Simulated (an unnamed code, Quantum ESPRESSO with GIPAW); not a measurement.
# Second-order quadrupolar lines: ¹⁷O in SiO₂

SiO₂, orthorhombic, space group Pmma (No. 51). GIPAW with PBEsol, as programmed for Quantum ESPRESSO, gave the shielding tensors, after the atoms had been relaxed in the given cell. The field gradients at the nuclei come from a PBEsol calculation by the unnamed code on the same atoms. ¹⁷O has spin 5/2. Drawn is its central transition under fast spinning, to second order in the quadrupolar coupling, with 1.9 ppm of broadening; dotted lines mark the isotropic shifts.

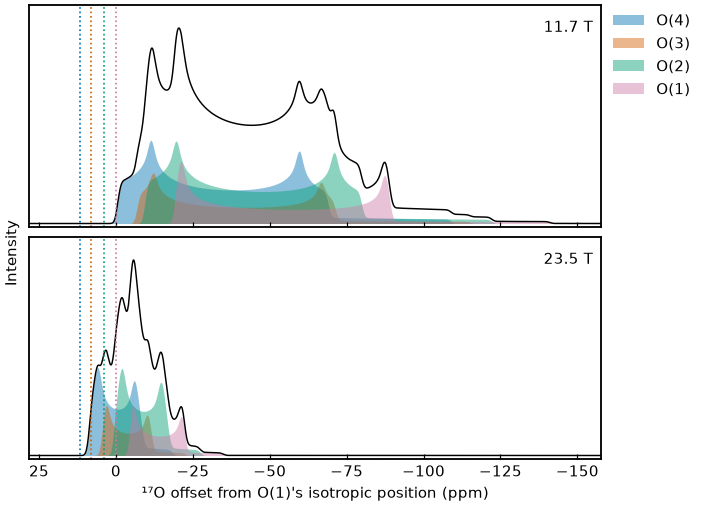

| site | neighbours | atoms in the computed cell | offset (ppm) | C_Q (MHz) | η |
| --- | --- | --- | --- | --- | --- |
| O(4) | the bridge Si–O–Si (angle 151°) | 4 | 11.6 | 6.04 | 0.16 |
| O(3) | the bridge Si–O–Si (angle 155°) | 2 | 8.2 | 6.13 | 0.08 |
| O(2) | the bridge Si–O–Si (angle 154°) | 4 | 3.8 | 6.18 | 0.14 |
| O(1) | the bridge Si–O–Si (angle 180°) | 2 | 0.0 | 6.55 | 0.03 |

The steps and horns of the line aren't separate sites; they belong to crystallites turned differently against the field. In silica, couplings of ¹⁷O computed this way come out about a tenth above measured ones. The second-order effect pulls the line to the right of its isotropic position, the centre of gravity of O(1) by 56.5 ppm at 11.7 T and by 14.0 ppm at 23.5 T. In ppm it falls with the square of the field, so the line also narrows by the same factor, 4.0. This is not the usual form of SiO₂, which has the space group P3₁21.

Measured cost of this study's runs, whether or not they are used above (PBEsol, SiO2, 18 atoms), on shared hosts:

| program | run | k-mesh | cutoff | hardware | wall time |
| --- | --- | --- | --- | --- | --- |
| unnamed code | SCF and fields at the nuclei | 3×3×2 | 420 eV | 4 threads of Arm Neoverse V1 | 5.3 s |

Each time is that of one step. Some steps read the files of earlier runs, which need not all be listed here.

[This study's Quantum ESPRESSO runs used a patched development version (8.0dev).]
